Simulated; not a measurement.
# ZrO₂: projected density of states

ZrO₂, cubic, space group Fm3̄m (No. 225), a = 5.070 Å. Computed with PBE (a plane-wave cutoff of 420 eV and 10 × 10 × 10 k-points); the density of states was taken on 14 × 14 × 14 k-points. Zero is the top of the valence band.

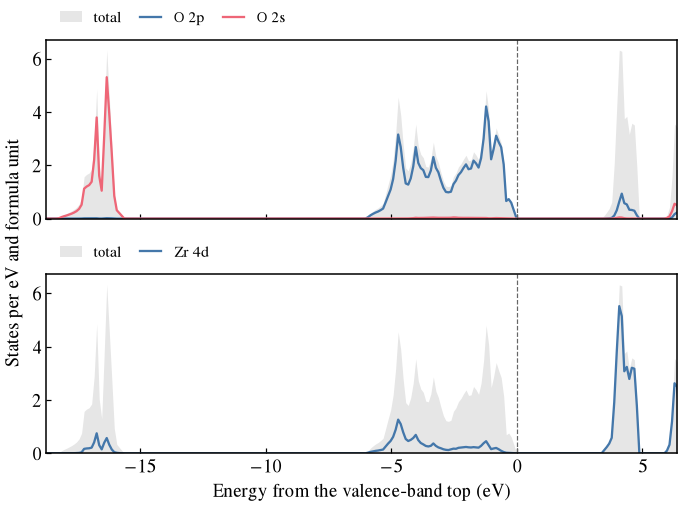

At the top of the valence band, within 1 eV of its edge, the states are nearly all O 2p (93 %). A gap of 3.4 eV follows; the lowest empty states (up to 1.5 eV above the edge) are mainly Zr 4d (87 %) with O 2p (11 %). Two groups of filled states stand apart in the plot, 9.8 eV from each other: 12 electrons per formula unit between −5.9 and 0.0 eV (O 2p leads) and 4 electrons per formula unit between −18.1 and −15.7 eV (O 2s leads). The highest peak of filled states in the plot, at about −16.3 eV, is mostly O 2s (85 %).

PBE as a rule gives too small a gap. Pure ZrO₂ takes this form only at high temperature.

The run (SCF and DOS, PBE, ZrO2, 3 atoms, k-mesh 10×10×10, cutoff 420 eV, dense mesh 14×14×14) took 0.74 s on 8 threads of Arm Neoverse V2, shared host.
